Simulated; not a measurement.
# Phonons of LuAs under compression and expansion

LuAs (space group Fm3̄m, No. 225), with a = 5.609 Å. Phonons computed with PBEsol in the unnamed code at this volume V and at 0.97 and 1.03 V.

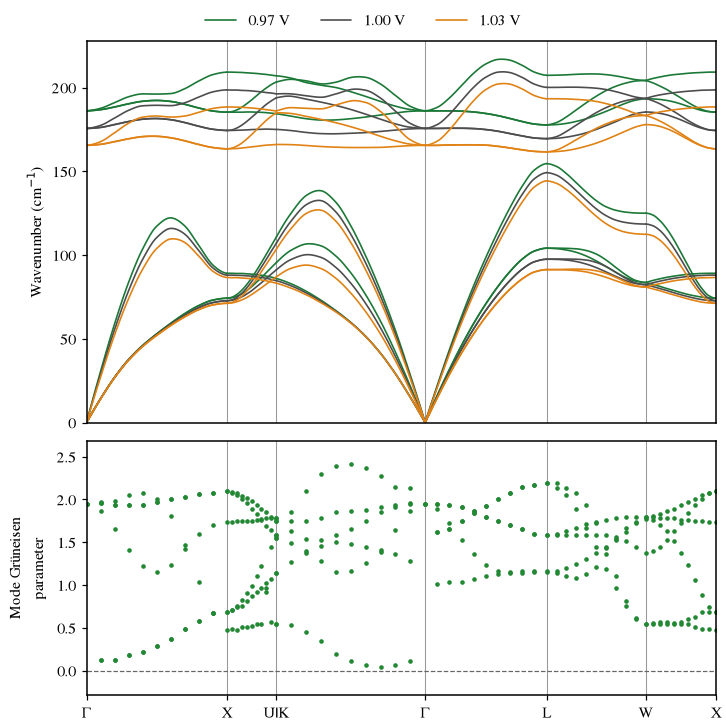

From 97 to 103 % of the volume the highest frequency goes from 217 cm⁻¹ to 202 cm⁻¹. Every branch softens as the crystal expands. The lower panel gives the mode Grüneisen parameters, −d ln ω / d ln V, one dot for each branch and wavevector. Their median on this path is 1.62.

Wall times in the study that this comes from, which may hold more runs than are used here (unnamed code, PBEsol, LuAs, 2 atoms, cutoff 420 eV), all on 4 threads of Arm Neoverse V1, shared host:

| run | k-mesh | q-mesh | runs | wall time |
| --- | --- | --- | --- | --- |
| SCF | 6×6×6 | – | 1 | 0.73 s |
| cell relaxation | 12×12×12 | – | 2 | 3.6 to 9.1 s each |
| DFPT phonons | 12×12×12 | – | 1 | 19 s |
| DFPT phonons | 12×12×12 | 4×4×4 | 3 | 9.6 to 10 min each |
| SCF | 12×12×12 | – | 2 | 1.8 to 1.9 s each |
